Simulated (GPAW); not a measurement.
# Optical spectrum of SiO2 (Quartz), level by level, part 2 of 2

How far do the settings move the optical read-outs of SiO2 (Quartz)?

GPAW 26.7.0; DFT, PBE, plane-wave PAW (GPAW data sets), scalar-relativistic, RPA, optical limit.

So far. Step 6 (Scissors of 3 eV): ε∞ goes from 2.32 to 2.09, at about the same cost with the bands' step included (this step alone took 57 s, against 57 s). Step 7 (ALDA kernel): ε∞ goes from 2.32 to 2.37, at about the same cost with the bands' step included (this step alone took 72 s, against 57 s).

## (8) ALDA kernel with scissors of 0.5 eV (continued)

Level of this step: DFT, PBE, plane-wave PAW (GPAW data sets), scalar-relativistic, linear-response TDDFT with the ALDA kernel, optical limit (GPAW).

The Im ε, E ∥ x has structure finer than the step of the table below, so its rows give means over 1 eV, whole bins alone (the curve runs from 0 to 14.0 eV). Peaks (eV: height): base run 10.4: 3.02; ALDA kernel with scissors of 0.5 eV 10.9: 3.13.

The runs together, line E ∥ x. Table of Im ε, E ∥ x by photon energy; means over each step:

```tsv
photon energy (eV)	base run	ALDA kernel with scissors of 0.5 eV
1	0.00198	0.00182
2	0.00416	0.00382
3	0.00685	0.00622
4	0.0105	0.00938
5	0.0163	0.0141
6	0.0283	0.0222
7	0.0908	0.0462
8	0.556	0.255
9	1.29	0.873
10	2.58	2.08
11	2.38	2.83
12	1.85	2.05
13	1.88	2.12
```

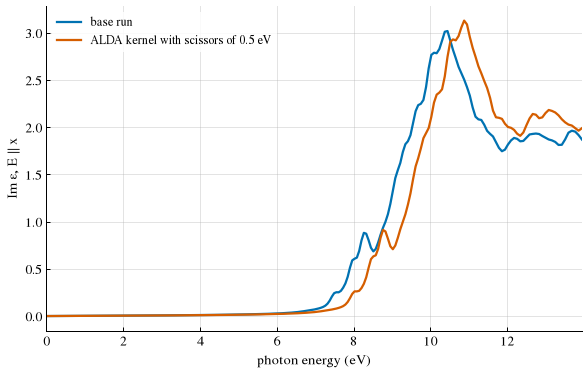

Im ε, E ∥ x, plotted against photon energy.

ε∞ stays at 2.32, at about the same cost with the bands' step included (this step alone took 72 s, against 57 s). Kernel and scissors change together here, so their effects are mixed.

## (9) ALDA kernel with scissors of 1 eV

Contents of df.py:

```python
from gpaw.response.df import DielectricFunction

df = DielectricFunction('full.gpw', frequencies={'type': 'nonlinear', 'domega0': 0.03, 'omega2': 8},
                        ecut=50,
                        eta=0.12,
                        nbands=66,
                        eshift=1,
                        txt='df.txt')
for direction in ['x', 'z']:
    df.get_dielectric_function(xc='ALDA', direction=direction, filename=f'df_{direction}.csv')
```

Run with:

```
$ OMP_NUM_THREADS=1 python df.py
```

Numbers of over 12 decimals in the logs are rounded to 6 here.

Output:

```text
Using integrator: PointIntegrator
NonLinearFrequencyDescriptor(from 0.000 to 48.709 eV, 462 points)
Nonperiodic BCs:  [False False False]
Using integrator: PointIntegrator
NonLinearFrequencyDescriptor(from 0.000 to 48.709 eV, 462 points)
Nonperiodic BCs:  [False False False]

Calculating chi0 body with:
    Ground state adapter containing:
    Number of spins: 1
    Number of kpoints: 180
    Number of irreducible kpoints: 55
    Number of completely occupied states: 24
    Number of partially occupied states: 24

    Linear response parametrization:
    q_c: [0.0, 0.0, 0.0]
[...]
Calculating chi0 optical extensions with:
    Ground state adapter containing:
    Number of spins: 1
    Number of kpoints: 180
    Number of irreducible kpoints: 55
    Number of completely occupied states: 24
    Number of partially occupied states: 24

    Linear response parametrization:
    Number of frequency points: 462
    Planewave cutoff: 50.0
    Number of bands: 66
    Number of planewaves: 85
    Broadening (eta): 0.12
Integrating chi0 head and wings.

Symmetries of q_c:
    Direct symmetries (Uq -> q): 2
    Indirect symmetries (TUq -> q): 2
In total 4 allowed symmetries.

55 groups of equivalent kpoints. 69.444444% reduction.

Integral kind: spectral function wings
```

Wall time 72 s (1 thread of Arm Neoverse V1, shared host); peak memory 0.75 GiB.

Numbers from this step:

```
electronic dielectric constant ε∞, mean over x, y and z (by symmetry where fewer were run) : 2.279
```

The Im ε, E ∥ x has structure finer than the step of the table below, so its rows give means over 1 eV, whole bins alone (the curve runs from 0 to 14.0 eV). Peaks (eV: height): base run 10.4: 3.02; ALDA kernel with scissors of 1 eV 11.4: 3.13.

The runs together, line E ∥ x. Table of Im ε, E ∥ x by photon energy; means over each step:

```tsv
photon energy (eV)	base run	ALDA kernel with scissors of 1 eV
1	0.00198	0.00161
2	0.00416	0.00336
3	0.00685	0.00542
4	0.0105	0.00806
5	0.0163	0.0118
6	0.0283	0.0178
7	0.0908	0.0302
8	0.556	0.0948
9	1.29	0.577
10	2.58	1.36
11	2.38	2.71
12	1.85	2.41
13	1.88	2.04
```

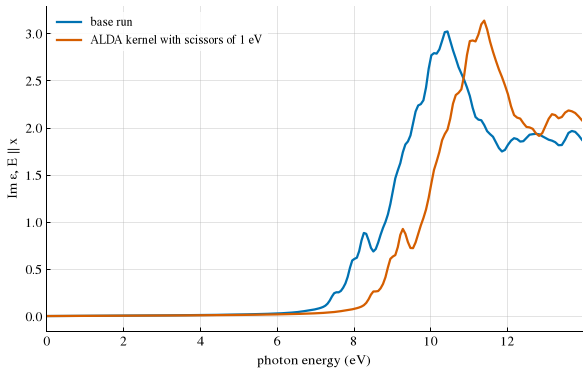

Im ε, E ∥ x, plotted against photon energy.

ε∞ goes from 2.32 to 2.28, at about the same cost with the bands' step included (this step alone took 72 s, against 57 s). Kernel and scissors change together here, so their effects are mixed.

## (10) Runs side by side

Times include the step that made the bands; memory is that of the last step alone.

Times are for 1 thread of Arm Neoverse V1, shared host. The series side by side:

```tsv
no.	run	electronic dielectric constant ε∞, mean over x, y and z (by symmetry where fewer were run)	time	memory (GiB)
1	dielectric function, RPA	2.319	9.4 min	0.39
2	scissors of 2 eV	2.154	9.4 min	0.39
3	scissors of 3 eV	2.087	9.4 min	0.39
4	ALDA kernel	2.374	9.6 min	0.75
5	ALDA kernel with scissors of 0.5 eV	2.325	9.6 min	0.75
6	ALDA kernel with scissors of 1 eV	2.279	9.6 min	0.75
```

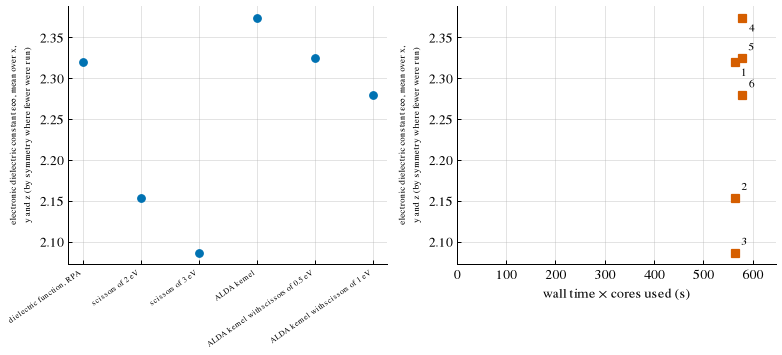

The series as plots; the last panel sets the first result against cost, with the runs numbered as in the table.

## (11) Results

```yaml
electronic_dielectric_constant_eps_infinity_mean_over_x_y_and_z_by_symmetry_where_fewer_were_run_rpa: 2.32
```

**Reading.** ε∞ moves most in “scissors of 3 eV” (-10 %), “scissors of 2 eV” (-7 %) and “ALDA kernel” (+2 %). It changes by under 1 % in “ALDA kernel with scissors of 0.5 eV”. On the mesh the gap is 6.02 eV and the least direct gap 6.33 eV, so on this mesh the band edges lie at different points. Across the runs of step 10 the electronic dielectric constant ε∞, mean over x, y and z (by symmetry where fewer were run) runs from 2.09 (scissors of 3 eV) to 2.37 (ALDA kernel). In the base spectrum excitons and phonon-assisted transitions are missing; PBE gaps are as a rule too small, which pulls the onset down and ε∞ up. In this version of GPAW the matrix elements of the optical limit are incomplete, which can lower ε − 1 by up to a tenth where first-row anions or d states rule, and shift it by more in d metals. In the base run the sum runs over mesh points 0.25 Å⁻¹ apart with no interpolation, so peaks are partly noise of the mesh and static values carry its error.

[Machine, clock and banner lines and Python warnings are left out of the logs.]

[Logs are printed without paths, hosts, clocks, repeated set-up lines and the standing remarks that a program may print on its own settings, such as how far it seeks lower states.]

[Hosts, paths, dates, database ids (printed as entryN), source tags and the programs' standing remarks are cut or masked in the printed files.]
